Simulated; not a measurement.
Run report: Pt, single-point calculation

Pt (Fm-3m, 1 atom in the cell), computed with DFT PBE, scalar-relativistic, plane waves, PAW; levels and slopes on a dense k mesh at the converged density, no spin polarisation.

The structure derives from an entry of the Crystallography Open Database. Figures and captions count atoms from 1; the log counts them from 0 in places.

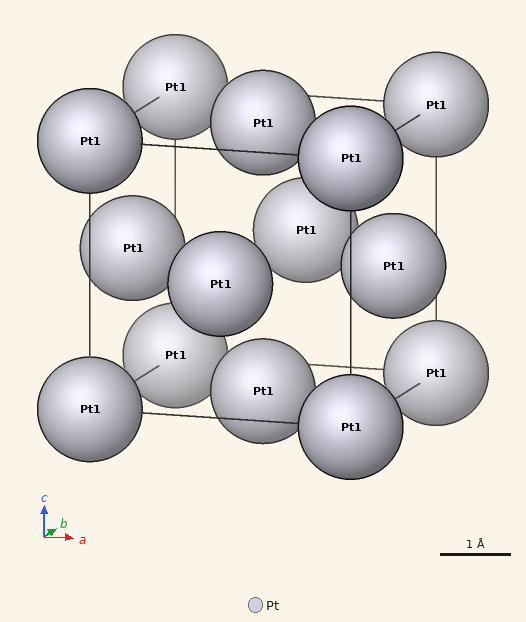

**Figure 1.** The structure as given in the input (spheres-only view of the cell 4 times as large as that of the calculation, set on its symmetry axes, seen slightly off an axis; atoms are numbered from 1 in the order of the input).

## Input file
```yaml
crystal:
  lattice:
    - [0.0, 1.9609, 1.9609]
    - [1.9609, 0.0, 1.9609]
    - [1.9609, 1.9609, 0.0]
  atoms:
    - { symbol: Pt, position: [0.0, 0.0, 0.0] }
basis:
  ecutwfc: 420
kpoints:
  mp_grid: { grid: [18, 18, 18] }
hamiltonian:
  xc: pbe
scf:
  occupations: { method: gaussian, width: 0.05 }
output:
  forces: true
  eigenvalues: true
  eigenstates:
    nscf_kmesh: { grid: [40, 40, 40] }
    top_band: c6
    de_dk: true
    localisation: false
  stress: true
checkpoint:
  write: ck
  compress: false
  write_wavefunctions: false
  write_every: 100000
```

Hardware: 2 threads of Intel Xeon @ 2.70GHz, 189 GiB of memory available, shared host.

Launched with:
```bash
dft run input.yaml --threads 2 --pin off --max-ram 5120MiB --backend cpu --events-out ev --progress --plain --runs-dir out
```

## Log
```
Engine: dft, x86_64-unknown-linux-gnu
Pseudopotentials: kind: paw
Pseudopotential: Pt, paw, valence charge 18, recommended cutoff 420 eV (normal), Pt.paw
Functional definition: PBE
  parameter kappa = 0.804
  parameter beta = 0.06672455060314922
  exchange = pbe_x(kappa = kappa, mu = beta*pi^2/3)
  correlation = pbe_c(beta = beta)
Crystal: 1 atoms, lattice volume = 15.080 Å³
Basis set: ecut = 420 eV, 283 PW (Γ), exchange–correlation on 40×40×40 points (8 copies of the dense FFT grid, shifted against one another)
Bands: 13, of which v1, the nominal top of the filled ones, is band 9 counted from 1 (8 counted from 0)
Symmetry: 48 space group operations
Space group: Fm-3m (ITA 225), of the structure as read, at distance tolerance 2.5e-5 Å
k-points: 195 of 5832
Non-local potential: Pt, projectors of the file, l = 0: 3, l = 1: 2, l = 2: 2, l = 3: 1
PAW form: soft (Blöchl's): semilocal exchange-correlation on the pseudo side does not see the compensation charge
PAW one-centre angular grid: Pt, 590 points (default); XC on 64 Gauss nodes
Initial density: superposition of atomic densities (neutral atoms: chi_scale 0, normalization atom), corrected by the library's trained network
Initial wavefunctions: pseudopotential atomic-orbital guess
Functional: x = pbe(κ = 0.804, μ = 0.2195149727645171), c = pbe(β = 0.06672455060314922)
SCF iter   1: F=—  HF=-12522.994748 eV  |F-HF|=—  |Δ(HF+E_count)|=         —  Δρ=3.09e-3  dr2=2.18e-4  ethr=1.77e-3  ⟨swp⟩=5.1  Hψ=14103  notcnv=0
preconditioner: auto → none  [metal: Δε(μ)=0.004 eV  Ē_g=14.217 eV  σ=0.050 eV  W_gap=0.04  n_scr=8 (ndim 8)  ℏωp=30.2 eV  f_vac=0.000  D(μ)=2.28/eV (n_scr^D=26)  sad-step TF]
SCF iter   2: F=—  HF=-12522.995079 eV  |F-HF|=—  |Δ(HF+E_count)|=   3.31e-4  Δρ=1.73e-3  dr2=7.81e-5  ethr=1.21e-6  ⟨swp⟩=2.4  Hψ=5605  notcnv=0
SCF iter   3: F=—  HF=-12522.995267 eV  |F-HF|=—  |Δ(HF+E_count)|=   1.89e-4  Δρ=3.41e-4  dr2=1.72e-5  ethr=4.34e-7  ⟨swp⟩=2.0  Hψ=3506  notcnv=0
SCF iter   4: F=—  HF=-12522.995262 eV  |F-HF|=—  |Δ(HF+E_count)|=   5.45e-6  Δρ=1.04e-4  dr2=9.98e-7  ethr=9.53e-8  ⟨swp⟩=2.5  Hψ=3558  notcnv=0
SCF iter   5: F=—  HF=-12522.995262 eV  |F-HF|=—  |Δ(HF+E_count)|=   1.49e-7  Δρ=2.44e-5  dr2=5.20e-8  ethr=5.54e-9  ⟨swp⟩=2.1  Hψ=3395  notcnv=0
SCF iter   6: F=—  HF=-12522.995262 eV  |F-HF|=—  |Δ(HF+E_count)|=   6.74e-9  Δρ=4.07e-6  dr2=2.01e-9  ethr=2.89e-10  ⟨swp⟩=2.1  Hψ=3465  notcnv=0
SCF iter   7: F=—  HF=-12522.995262 eV  |F-HF|=—  |Δ(HF+E_count)|=  4.49e-10  Δρ=1.27e-6  dr2=2.12e-10  ethr=1.12e-11  ⟨swp⟩=1.4  Hψ=2962  notcnv=0
SCF iter   8: F=-12522.995262 eV  HF=-12522.995262 eV  |F-HF|=9.09e-12  |Δ(HF+E_count)|=  4.91e-11  Δρ=1.83e-7  dr2=4.47e-12  ethr=1.00e-12  ⟨swp⟩=3.8  Hψ=10747  notcnv=0
SCF 1 converged in 8 iterations: F = -12522.995262 eV  dr2 = 4.47e-12
  greatest PAW one-centre occupation: 1.000 electrons in one spin orbital (limit 2), on the Pt atom at site 0 (counted from 0), in its partial waves of l = 0
```

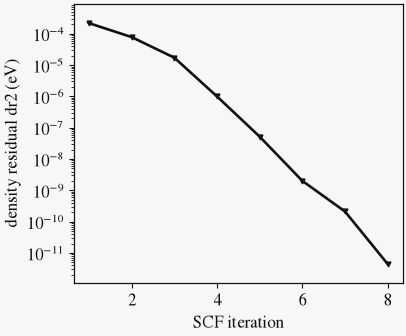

**Figure 2.** Convergence of the self-consistent field: density residual dr2 against the SCF iteration. The residual falls at every step.

```
NSCF: frozen V_eff on 1661 k-points
SCF converged after 8 iterations
Free energy (F): -12522.995262 eV
Harris-Foulkes:  -12522.995262 eV  (|F-HF|=9.09e-12)
Internal energy: -12522.992409 eV  (E = F + TS)
E sigma→0 (E₀):  -12522.993836 eV
Entropy (-TS):   -0.002853 eV (-2.853 meV/atom)
Fermi energy:    23.410134 eV
--- Per-component energies (eV) ---
  E_band       = -128.344921
  E_kinetic    = 638.378228
  E_local      = -1461.003431  (includes V_loc(G=0)·N_el)
  E_nonlocal   = 199.773852
  E_hartree    = 543.163095
  E_xc         = -262.162375
  E_vxc        = -303.366221  (∫ρ·V_xc dr)
  E_paw        = -9454.000638  (= ΣΔE_a)
  E_vpaw       = -288.453832  (= ΣTr[D̂ρ^β])
  E_aug_tail   = 0.000205  (compensation charges beyond the density's cutoff)
  E_ewald      = -2727.141345
  E_smearing   = -0.002853  (= −TS)
  E_closure    = 0.000000  (closes the sum)
  Σ components = -12522.995262   (vs F -12522.995262, Δ=0.00e0)
--- Forces (eV/Å), atoms counted from 1 ---
  atom   1  Pt    -0.00000000     0.00000000     0.00000000
  max |Σ_I F_I| component: 1.07e-31 eV/Å
--- Stress (GPa, compression-positive) ---
        9.994186       0.000000      -0.000000
        0.000000       9.994186       0.000000
        0.000000      -0.000000       9.994186
  P = ⅓ Tr σ = 9.9942 GPa (99.942 kbar)
--- Band table (eV; the first three rows and the last of 195) ---
  k-point 0: bands = ["-75.1045", "-29.0992", "-29.0992", "-29.0992", "13.1732", "19.6024", "19.6024", "19.6024", "21.7635", "21.7635", "38.0237", "42.9649", "42.9649"]
  k-point 1: bands = ["-75.1035", "-29.1139", "-29.1013", "-29.1013", "13.2983", "19.5463", "19.6524", "19.6524", "21.7352", "21.7352", "38.2167", "42.2981", "43.1540"]
  k-point 2: bands = ["-75.1006", "-29.1560", "-29.1074", "-29.1074", "13.6620", "19.4023", "19.7835", "19.7835", "21.6749", "21.6749", "38.7426", "40.9036", "43.7039"]
  k-point 194: bands = ["-75.0601", "-29.4378", "-29.3909", "-29.2815", "17.6588", "18.4107", "19.3077", "21.4754", "23.9035", "30.5676", "30.9746", "32.3494", "35.4451"]
--- Fermi surface from the table of eigenstates, both spin states counted (twice the sheets' area in a run without spin) ---
  How far the three rows differ hints at the mesh's error and does not bound it.
  reading                E - E_F (eV)   area (Å⁻²)  resistivity times mean free path along x, y, z (Ω·m²), under one mean free path over the surface
  by tetrahedra               -0.0140       88.044  3.4723e-16  3.4723e-16  3.4723e-16
  by the states' slopes       -0.0093       88.177  3.4671e-16  3.4671e-16  3.4671e-16
  on every second point       -0.0208       85.928  3.5578e-16  3.5578e-16  3.5578e-16
```

## Summary

```csv
quantity,value
outcome,converged
space group (tolerance 0.01 Å),Fm-3m (225)
electrons treated,18
free energy,−12522.9953 eV
Fermi energy,23.410 eV
pressure,9.99 GPa
largest force (length of the vector),under 0.001 eV/Å
wall time,7.7 s (CPU time 14 s)
peak memory,0.47 GiB
```

Spin–orbit coupling is left out, which matters for Pt. The cell is under a pressure of 10.0 GPa at this level, so it is not at its equilibrium volume.
